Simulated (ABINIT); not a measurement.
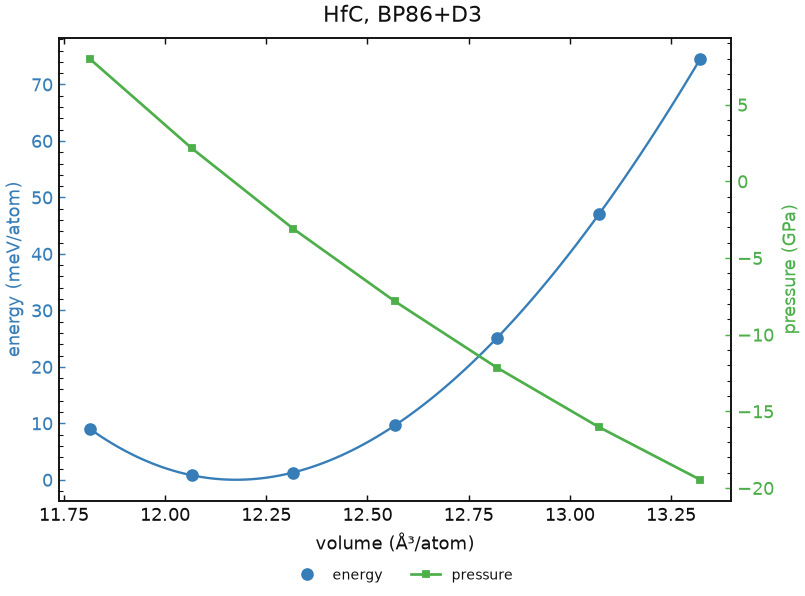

The plot gives the computed energy and pressure against volume for HfC, space group Fm-3m (No. 225).

Cell as given: a = 3.288 Å, b = 3.288 Å, c = 3.288 Å, α = 60.00°, β = 60.00°, γ = 60.00°; 2 atoms.

Method: plane-wave DFT, no spin polarisation; energies at scaled volumes of the given cell, shape and fractions fixed, counted from the fit's minimum, third-order Birch-Murnaghan fit (ABINIT 10.8.3). Level: BP86 with D3.

- k mesh: 10×10×10
- occupations: Fermi–Dirac
- smearing width: 0.05 eV
- potentials: JTH PAW PBE v2.0
- wave cutoff: 517 eV
- program settings: ecut fine grid 1034.03 eV

> What equilibrium volume and bulk modulus follow from the curve?

A third-order Birch–Murnaghan fit gives V0 = 12.18 Å³/atom, B0 = 257 GPa and B′ = 4.0.

> How does the pressure vary with volume?

It falls from 7.99 GPa at volume 11.81 Å³/atom to −19.46 GPa at 13.32 Å³/atom, and changes sign near 12.17 Å³/atom.

Keep in mind: pressures at fixed basis lie under the slope of the energies.

Run time: the BP86+D3 equation of state behind this (2 atoms in its input) took 53 s (wall time) on one thread of Intel Xeon 6975P-C (Granite Rapids). The command was `abinit run.abi > log 2>&1`. The host was shared, so the time is rough.
